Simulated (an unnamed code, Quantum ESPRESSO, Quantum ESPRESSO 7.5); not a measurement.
# Work function of Au(100), 7 layers

Aim: the work function of each face of Au(100), 7 layers, and how it moves with functional, pseudopotentials and boundary condition.

Method: plane-wave DFT, PBE, GBRV ultrasoft pseudopotentials (geometry and cross-check by the unnamed code with PAW datasets; geometry under PBE), in Quantum ESPRESSO 7.5.

**Measured values to reproduce.**

“Properties of real metallic surfaces: Effects of density functional semilocality and van der Waals nonlocality” (2017, arxiv:1702.08515) quotes from earlier work for Au (clean (100) face, which reconstructs): work function (clean (100) face, which reconstructs) 5.22 eV.

This is a report of a sequence of runs, with most program output left out.

**1. The starting structure**

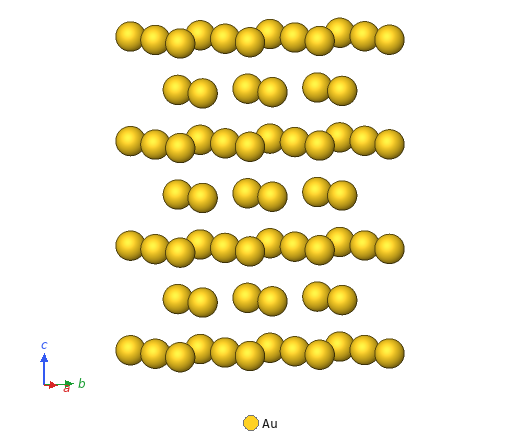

Start, viewed from the side, with the c axis up; gold yellow. 2×3×1 cells are drawn. Some periodic images of atoms are drawn too.

The cell holds 7 atoms: 7 Au. Cell: a = 2.885 Å, b = 2.885 Å, c = 28.240 Å, α = 90.0°, β = 90.0°, γ = 90.0°. It derives from Au. Vacuum lies along c.

**2. Geometry from the unnamed code**

A relaxation in the unnamed code fixes the structure of this slab for the runs on it.

Contents of input.yaml:

```yaml
crystal:
  lattice:
    - [2.8849956672, 0.0, 0.0]
    - [0.0, 2.8849956672, 0.0]
    - [0.0, 0.0, 28.24]
  atoms:
    - { symbol: Au, position: [0.0, 0.0, 0.283286119] }
    - { symbol: Au, position: [0.5, 0.5, 0.3555240793] }
    - { symbol: Au, position: [0.0, 0.0, 0.4277620397] }
    - { symbol: Au, position: [0.5, 0.5, 0.5] }
    - { symbol: Au, position: [0.0, 0.0, 0.5722379603] }
    - { symbol: Au, position: [0.5, 0.5, 0.6444759207] }
    - { symbol: Au, position: [0.0, 0.0, 0.716713881] }
kpoints:
  mp_grid: { grid: [8, 8, 1] }
hamiltonian:
  xc: pbe
scf:
  occupations: { method: fermi_dirac, width: 0.1 }
  convergence: { dr2_threshold: 1.0e-08 }
efield:
  axis: 3
  dipole_correction: true
  ramp_position: 0.97
  ramp_width: 0.04
relax:
  f_tol: 0.01
  constraints: [{ sites: [2, 3, 4] }]
output:
  write_potential: true
  write_density: true
  volumetric_format: npy
```

Command:

```bash
dft run input.yaml --threads 4 --pin off --max-ram 8192MiB --backend cpu --events-out ev --progress --plain --runs-dir out
```

Wall time 20 s (4 threads of Arm Neoverse V1, shared host); peak memory 0.74 GiB; 80 s of CPU time.

The steps of the relaxation:

| step | energy less that of the first step (eV) | largest force component (eV/Å) |
| --- | --- | --- |
| 1 | 0.0000 | 0.3742 |
| 2 | -0.0902 | 0.0147 |
| 3 | -0.0905 | 0.0004 |

Forces are held to the 8 operations that the run works with; a distortion that breaks them can't arise in this run.

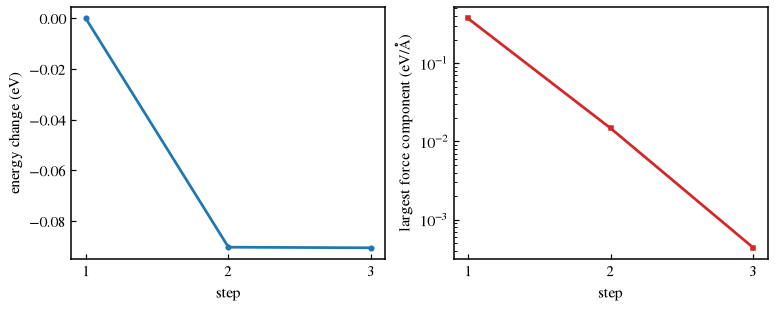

Energy and largest force along the relaxation.

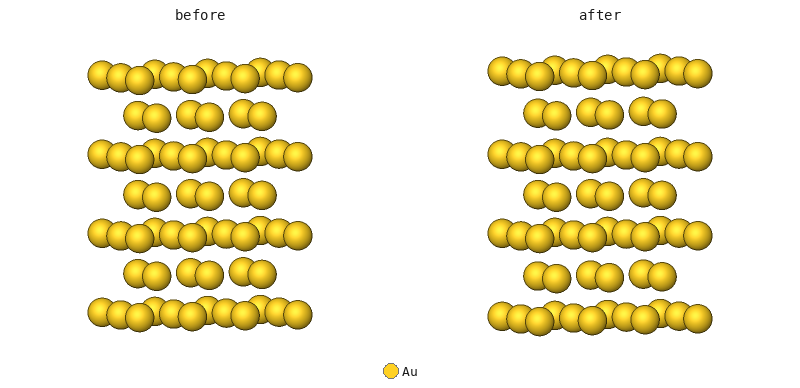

Before and after, at one scale.

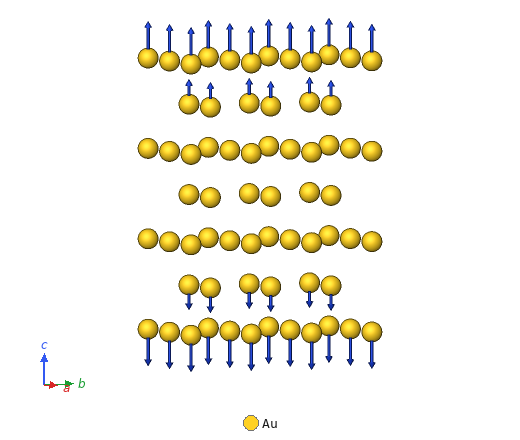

Displacements in the relaxation, exaggerated; the longest in the cell stands for 0.21 Å. 2×3×1 cells are drawn. Some periodic images of atoms are drawn too.

The atoms that moved most (Å):

| atom | dx | dy | dz | length |
| --- | --- | --- | --- | --- |
| Au1 | 0.000 | 0.000 | -0.206 | 0.206 |
| Au7 | 0.000 | 0.000 | 0.206 | 0.206 |
| Au2 | 0.000 | 0.000 | -0.121 | 0.121 |
| Au6 | 0.000 | 0.000 | 0.121 | 0.121 |

The relaxation lowers the energy by 13 meV an atom. Held were the atoms numbered 3, 4 and 5; the forces quoted are those on the free ones.

Numbers from this step:

* free energy: -92044.3766 eV
* energy at zero smearing: -92044.3445 eV
* smearing term TS: 0.06425 eV
* Fermi energy: 7.937 eV
* symmetry operations: 8
* work function of the upper face: 5.092 eV
* work function of the lower face: 5.092 eV
* dipole along the normal: -3.95e-6 e·Å

**3. SCF with pw.x**

The work function is the vacuum level less the Fermi level, so the run needs a vacuum wide enough for a flat potential.

Level of this step: plane-wave DFT, PBE, GBRV ultrasoft pseudopotentials (Quantum ESPRESSO 7.5).

Contents of scf.in:

```
&control
  prefix = 'scf'
  outdir = './out'
  pseudo_dir = './pseudo'
  calculation = 'scf'
  tprnfor = .true.
/
&system
  ibrav = 0
  nat = 7
  ntyp = 1
  ecutwfc = 40
  ecutrho = 200
  occupations = 'smearing'
  smearing = 'mv'
  degauss = 0.02
/
&electrons
  conv_thr = 1e-07
  mixing_beta = 0.4
  electron_maxstep = 120
  mixing_mode = 'local-TF'
/
ATOMIC_SPECIES
  Au  196.9666  au_pbe_v1.uspp.F.UPF
CELL_PARAMETERS angstrom
  2.88499566720000 0.00000000000000 0.00000000000000
  0.00000000000000 2.88499566720000 0.00000000000000
  0.00000000000000 0.00000000000000 28.24000000000000
ATOMIC_POSITIONS crystal
  Au  -0.000000000000 0.000000000000 0.275975115454
  Au  0.500000000000 0.500000000000 0.351222632101
  Au  0.000000000000 0.000000000000 0.427762039700
  Au  0.500000000000 0.500000000000 0.500000000000
  Au  0.000000000000 0.000000000000 0.572237960300
  Au  0.500000000000 0.500000000000 0.648777367884
  Au  0.000000000000 0.000000000000 0.724024881888
K_POINTS automatic
  8 8 1 0 0 0
```

Command:

```bash
OMP_NUM_THREADS=1 mpirun -n 4 pw.x -nk 4 -in scf.in > scf.out
```

This step gave:

| Property | Result |
| --- | --- |
| free energy | -10950.5125 eV |
| Fermi energy | 5.380 eV |

The run needed 13 iterations to bring the estimated error under 1e-07 Ry; the largest force on any atom, held or free, is 0.47 eV/Å.

**4. Potential by pp.x**

plot_num = 11 writes the bare and Hartree potential. It leaves out exchange and correlation, which fade slowly, so it flattens close to the surface.

Contents of pot.in:

```
&inputpp
  prefix = 'scf'
  outdir = './out'
  filplot = 'pot.dat'
  plot_num = 11
/
```

Command:

```bash
OMP_NUM_THREADS=1 mpirun -n 4 pp.x -in pot.in > pot.out
```

Read from the output:

```
work function of the upper face                                       : 5.103 eV
slope of the potential above                                          : 1.90e-4 eV/Å
upper vacuum line continued to the top atoms, over the Fermi level    : 5.102 eV
work function of the lower face                                       : 5.103 eV
slope of the potential below                                          : -1.33e-4 eV/Å
lower vacuum line continued to the bottom atoms, over the Fermi level : 5.102 eV
```

The potential energy, planar mean oscillates, so the rows of the table below give means over windows of 1.05 Å about each position, cut where the curve ends. Its maxima inside the range that stand out by 2 % of the span (Å: eV): 7.8: -0.862, 8.8: -0.546, 9.9: -1.31, 11.0: -0.485, 12.1: -1.32, 13.1: -1.46, 14.2: -1.41, 15.1: -1.46, 16.2: -1.32, 17.2: -0.485, 18.4: -1.31, 19.4: -0.546, 20.5: -0.862. Its minima: 7.3: -1.47, 8.3: -1.78, 9.4: -2.14, 10.3: -2.11, 11.6: -2.17, 12.6: -2.31, 13.6: -2.35, 14.6: -2.35, 15.7: -2.31, 16.6: -2.17, 17.9: -2.11, 18.8: -2.14, 20.0: -1.78, 20.9: -1.47.

Electrostatic potential energy of an electron; zero at the Fermi level. The potential energy, planar mean by z; means over each step:

| z (Å) | potential energy, planar mean (eV) |
| --- | --- |
| 0.53 | 5.10 |
| 1.58 | 5.10 |
| 2.63 | 5.10 |
| 3.68 | 5.10 |
| 4.73 | 5.09 |
| 5.78 | 4.82 |
| 6.83 | 1.37 |
| 7.88 | -1.31 |
| 8.93 | -1.21 |
| 9.98 | -1.75 |
| 11.03 | -1.19 |
| 12.08 | -1.82 |
| 13.13 | -1.87 |
| 14.18 | -1.90 |
| 15.23 | -1.87 |
| 16.28 | -1.79 |
| 17.33 | -1.20 |
| 18.38 | -1.75 |
| 19.43 | -1.17 |
| 20.48 | -1.28 |
| 21.53 | 1.96 |
| 22.58 | 4.89 |
| 23.63 | 5.09 |
| 24.68 | 5.10 |
| 25.73 | 5.10 |
| 26.78 | 5.10 |
| 27.83 | 5.10 |

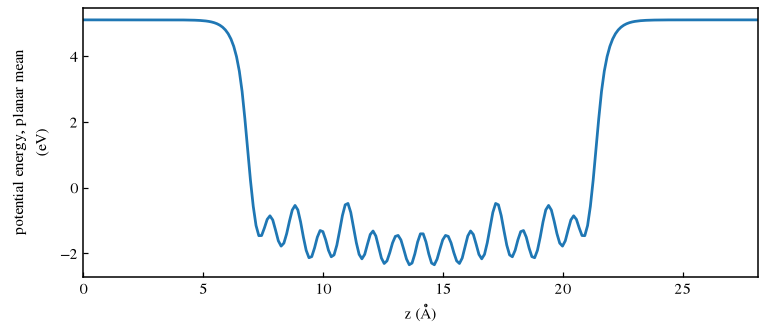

Potential energy, planar mean, plotted against z.

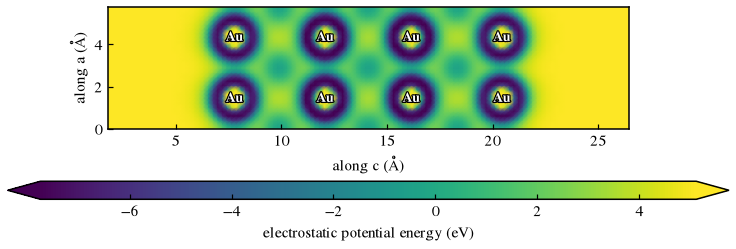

Electrostatic potential energy in the ca plane at fractional y = 0.000, with atoms of Au within 0.2 Å of it. With pseudopotentials it is smooth inside the atoms' cores, unlike the true potential. The map starts off the cell's origin, so that atoms lie inside it. The far vacuum is left out of the map.

The vacuum is flat to 0.2 meV/Å, so its level is well defined. Inside the slab the curve depends on the local part of the pseudopotentials; only the vacuum level has a meaning of its own.

**5. Planar and running averages**

A running mean over one period damps the atomic wiggles and leaves the mean of this pseudopotential's potential.

Contents of avg.in:

```
1
pot.dat
1.0
554
3
3.8550412942
```

Command:

```bash
OMP_NUM_THREADS=1 average.x < avg.in > avg.out
```

This step gave:

```
average.x's running mean inside the slab, on the run's own zero                  : 3.646 eV
mean potential by an exact Fourier window inside the slab, on the run's own zero : 3.645 eV
```

The potential energy (planar mean) oscillates, so the rows of the table below give means over windows of 1.07 Å about each position, cut where the curve ends. Its maxima inside the range that stand out by 2 % of the span (Å: eV): 7.7: -0.873, 8.8: -0.548, 9.9: -1.30, 11.0: -0.464, 12.1: -1.32, 13.0: -1.46, 14.1: -1.38, 15.1: -1.45, 16.2: -1.32, 17.2: -0.464, 18.3: -1.30, 19.4: -0.548, 20.4: -0.864. Its minima: 7.3: -1.49, 8.3: -1.79, 9.5: -2.15, 10.4: -2.12, 11.6: -2.15, 12.6: -2.31, 13.6: -2.36, 14.6: -2.36, 15.7: -2.31, 16.6: -2.17, 17.9: -2.11, 18.8: -2.15, 20.0: -1.79, 20.8: -1.50.

Electrostatic potential energy of an electron; zero at the Fermi level; window 2.0400 Å. Potential energy against z; means over each step:

| z (Å) | planar mean (eV) | running mean (eV) |
| --- | --- | --- |
| 0.54 | 5.10 | 5.10 |
| 1.60 | 5.10 | 5.10 |
| 2.67 | 5.10 | 5.10 |
| 3.74 | 5.10 | 5.10 |
| 4.81 | 5.08 | 5.04 |
| 5.88 | 4.72 | 4.12 |
| 6.95 | 0.692 | 1.16 |
| 8.02 | -1.31 | -1.03 |
| 9.09 | -1.32 | -1.42 |
| 10.16 | -1.68 | -1.50 |
| 11.23 | -1.29 | -1.49 |
| 12.30 | -1.83 | -1.76 |
| 13.37 | -1.88 | -1.87 |
| 14.44 | -1.87 | -1.88 |
| 15.51 | -1.84 | -1.84 |
| 16.58 | -1.60 | -1.56 |
| 17.65 | -1.39 | -1.48 |
| 18.72 | -1.62 | -1.49 |
| 19.79 | -1.20 | -1.26 |
| 20.86 | -0.797 | 0.0226 |
| 21.93 | 3.85 | 3.08 |
| 23.00 | 5.04 | 4.91 |
| 24.07 | 5.10 | 5.09 |
| 25.14 | 5.10 | 5.10 |
| 26.21 | 5.10 | 5.10 |
| 27.28 | 5.10 | 5.10 |

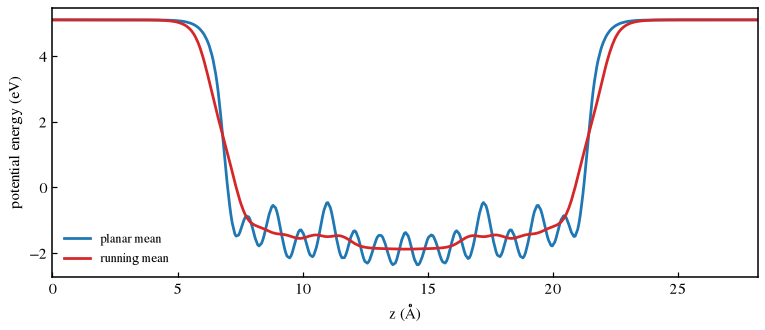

Potential energy against z.

Where the running mean is not flat inside, average.x's window, rounded to the grid, doesn't match the spacings there.

**6. Density by pp.x**

The density shows how far the electrons spill into the vacuum.

Contents of rho.in:

```
&inputpp
  prefix = 'scf'
  outdir = './out'
  filplot = 'rho.dat'
  plot_num = 0
/
```

Command:

```bash
OMP_NUM_THREADS=1 mpirun -n 4 pp.x -in rho.in > rho.out
```

This step gave:

```
electrons by integration : 77.00 e
```

The valence density, planar mean oscillates, so the rows of the table below give means over windows of 2.09 Å about each position, cut where the curve ends. Its maxima inside the range that stand out by 2 % of the span (Å: e/Å³): 7.8: 0.972, 9.9: 0.973, 12.1: 0.981, 14.2: 0.978, 16.2: 0.981, 18.4: 0.973, 20.5: 0.972. Its minima: 8.8: 0.289, 11.0: 0.276, 13.1: 0.329, 15.1: 0.329, 17.2: 0.276, 19.4: 0.289.

Mean over planes. The valence density, planar mean by z; means over each step:

| z (Å) | valence density, planar mean (e/Å³) |
| --- | --- |
| 3.13 | 2.0e-5 |
| 5.22 | 0.00594 |
| 7.31 | 0.534 |
| 9.40 | 0.621 |
| 11.49 | 0.612 |
| 13.58 | 0.648 |
| 15.67 | 0.645 |
| 17.77 | 0.611 |
| 19.85 | 0.618 |
| 21.95 | 0.130 |
| 24.03 | 3.5e-4 |
| 26.12 | 1.4e-6 |

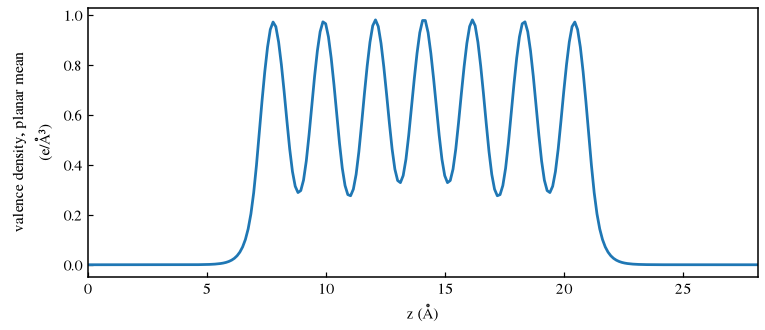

Valence density, planar mean against z.

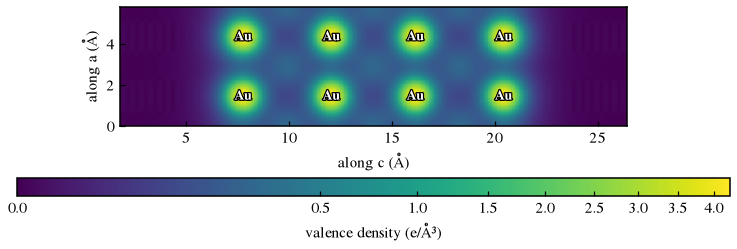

Valence density in the ca plane at fractional y = 0.000, with atoms of Au within 0.2 Å of it. It is the smooth field of the valence electrons, not physical close to the nuclei. The map starts off the cell's origin, so that atoms lie inside it. The colour scale is stretched toward low values. The far vacuum is left out of the map.

The density integrates to 77.000 electrons, as the 77 of the input ask.

**7. Projections on atomic orbitals**

projwfc.x splits the states by atom and orbital; the spilling says how much the atomic basis misses.

Contents of pdos.in:

```
&projwfc
  prefix = 'scf'
  outdir = './out'
  filpdos = 'pdos'
  Emin = -2.62
  Emax = 9.38
  DeltaE = 0.1
  ngauss = 0
  degauss = 0.01
/
```

Command:

```bash
OMP_NUM_THREADS=1 mpirun -n 4 projwfc.x -in pdos.in > pdos.out
```

Read from the output:

* spilling of the projection: 7.00e-4

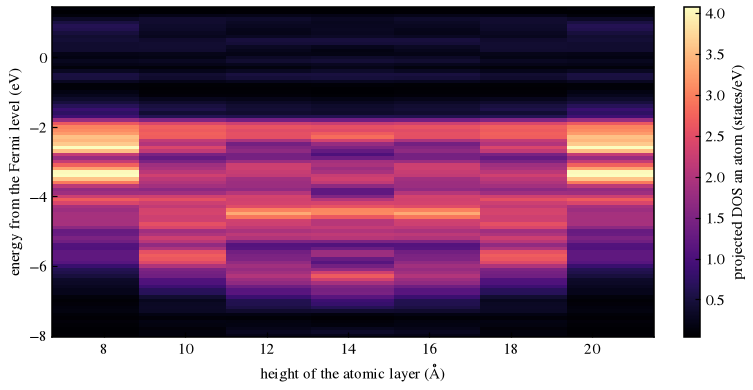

Projected DOS an atom over height of the atomic layer and energy from the Fermi level. Columns are the atomic layers from the bottom up.

The atomic orbitals miss 0.1 % of the occupied states; for empty states the projections can miss much more.

**8. Self-consistent run: open boundaries by the effective screening medium**

The effective screening medium with bc1 puts vacuum on both sides and removes the images along the normal. The slab must sit about z = 0, symmetry is kept, and the .esm1 file holds the planar potential.

Contents of esm.in:

```
&control
  prefix = 'esm'
  outdir = './out'
  pseudo_dir = './pseudo'
  calculation = 'scf'
  tprnfor = .true.
/
&system
  ibrav = 0
  nat = 7
  ntyp = 1
  ecutwfc = 40
  ecutrho = 200
  occupations = 'smearing'
  smearing = 'mv'
  degauss = 0.02
  assume_isolated = 'esm'
  esm_bc = 'bc1'
/
&electrons
  conv_thr = 1e-07
  mixing_beta = 0.4
  electron_maxstep = 120
  mixing_mode = 'local-TF'
/
ATOMIC_SPECIES
  Au  196.9666  au_pbe_v1.uspp.F.UPF
CELL_PARAMETERS angstrom
  2.88499566720000 0.00000000000000 0.00000000000000
  0.00000000000000 2.88499566720000 0.00000000000000
  0.00000000000000 0.00000000000000 28.24000000000000
ATOMIC_POSITIONS crystal
  Au  -0.000000000000 0.000000000000 -0.224024883217
  Au  0.500000000000 0.500000000000 -0.148777366570
  Au  0.000000000000 0.000000000000 -0.072237958971
  Au  0.500000000000 0.500000000000 0.000000001329
  Au  0.000000000000 0.000000000000 0.072237961629
  Au  0.500000000000 0.500000000000 0.148777369213
  Au  0.000000000000 0.000000000000 0.224024883217
K_POINTS automatic
  8 8 1 0 0 0
```

Command:

```bash
OMP_NUM_THREADS=1 mpirun -n 4 pw.x -nk 4 -in esm.in > esm.out
```

This step gave:

```
free energy                                                    : -10950.5123 eV
Fermi energy                                                   : -5.105 eV
vacuum line at the lower end of the cell, over the Fermi level : 5.105 eV
vacuum line at the upper end of the cell, over the Fermi level : 5.105 eV
```

The potential energy, planar mean oscillates, so the rows of the table below give means over windows of 1.05 Å about each position, cut where the curve ends. Its maxima inside the range that stand out by 2 % of the span (Å: eV): -6.4: -0.885, -5.2: -0.573, -4.2: -1.29, -3.1: -0.460, -2.1: -1.34, -1.1: -1.45, 0.0: -1.37, 1.1: -1.45, 2.1: -1.34, 3.1: -0.460, 4.2: -1.29, 5.2: -0.573, 6.4: -0.885. Its minima: -6.7: -1.50, -5.8: -1.76, -4.7: -2.15, -3.7: -2.11, -2.6: -2.13, -1.5: -2.30, -0.5: -2.35, 0.5: -2.35, 1.5: -2.30, 2.6: -2.13, 3.7: -2.11, 4.7: -2.15, 5.8: -1.76, 6.7: -1.50.

Electrostatic potential energy of an electron; zero at the Fermi level. Potential energy, planar mean against z; means over each step:

| z (Å) | potential energy, planar mean (eV) |
| --- | --- |
| -13.54 | 5.11 |
| -12.48 | 5.11 |
| -11.43 | 5.11 |
| -10.38 | 5.10 |
| -9.33 | 5.09 |
| -8.28 | 4.77 |
| -7.23 | 1.05 |
| -6.18 | -1.32 |
| -5.13 | -1.24 |
| -4.08 | -1.73 |
| -3.03 | -1.20 |
| -1.98 | -1.82 |
| -0.93 | -1.87 |
| 0.12 | -1.89 |
| 1.17 | -1.86 |
| 2.22 | -1.76 |
| 3.27 | -1.22 |
| 4.32 | -1.74 |
| 5.37 | -1.16 |
| 6.42 | -1.24 |
| 7.47 | 2.29 |
| 8.52 | 4.93 |
| 9.57 | 5.09 |
| 10.62 | 5.10 |
| 11.67 | 5.11 |
| 12.72 | 5.11 |
| 13.77 | 5.11 |

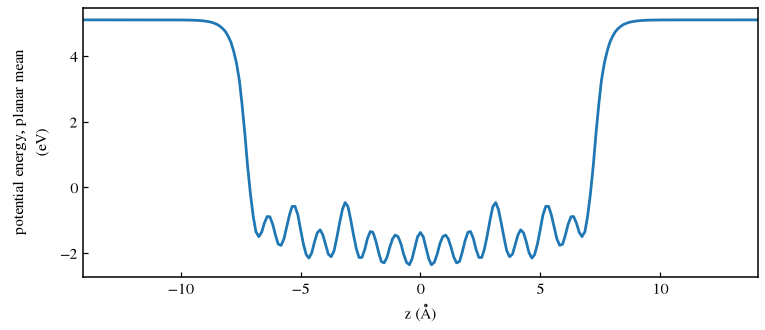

Potential energy, planar mean against z.

The vacuum levels are read from the outermost 0.7 Å of the cell on either side.

The run needed 17 iterations to bring the estimated error under 1e-07 Ry; the largest force on any atom, held or free, is 0.47 eV/Å.

The upper level is 5.105 eV against 5.103 eV from the periodic run.

**9. Self-consistent run: PBEsol, GBRV ultrasoft**

Next, another level on the same atoms.

Level of this step: plane-wave DFT, PBEsol, GBRV ultrasoft pseudopotentials (Quantum ESPRESSO 7.5).

Contents of gbrv-pbesol.in:

```
&control
  prefix = 'gbrv-pbesol'
  outdir = './out'
  pseudo_dir = './pseudo'
  calculation = 'scf'
  tprnfor = .true.
/
&system
  ibrav = 0
  nat = 7
  ntyp = 1
  ecutwfc = 40
  ecutrho = 200
  occupations = 'smearing'
  smearing = 'mv'
  degauss = 0.02
/
&electrons
  conv_thr = 1e-07
  mixing_beta = 0.4
  electron_maxstep = 120
  mixing_mode = 'local-TF'
/
ATOMIC_SPECIES
  Au  196.9666  au_pbesol_v1.uspp.F.UPF
CELL_PARAMETERS angstrom
  2.88499566720000 0.00000000000000 0.00000000000000
  0.00000000000000 2.88499566720000 0.00000000000000
  0.00000000000000 0.00000000000000 28.24000000000000
ATOMIC_POSITIONS crystal
  Au  -0.000000000000 0.000000000000 0.275975115454
  Au  0.500000000000 0.500000000000 0.351222632101
  Au  0.000000000000 0.000000000000 0.427762039700
  Au  0.500000000000 0.500000000000 0.500000000000
  Au  0.000000000000 0.000000000000 0.572237960300
  Au  0.500000000000 0.500000000000 0.648777367884
  Au  0.000000000000 0.000000000000 0.724024881888
K_POINTS automatic
  8 8 1 0 0 0
```

Command:

```bash
OMP_NUM_THREADS=1 mpirun -n 4 pw.x -nk 4 -in gbrv-pbesol.in > gbrv-pbesol.out
```

Read from the output:

| Property | Result |
| --- | --- |
| free energy | -10927.4061 eV |
| Fermi energy | 5.205 eV |

(Part 1 of 2 ends here.)

[Logs are printed without paths, hosts, clocks, repeated set-up lines and the standing remarks that a program may print on its own settings, such as how far it seeks lower states.]

[Hosts, paths, dates, database ids (printed as entryN), source tags and the programs' standing remarks are cut or masked in the printed files.]

[Maps of the electrostatic potential energy from the unnamed code leave out the sawtooth potential of an applied field or a dipole correction, so their vacuum need not be flat; planar profiles and work functions include it.]
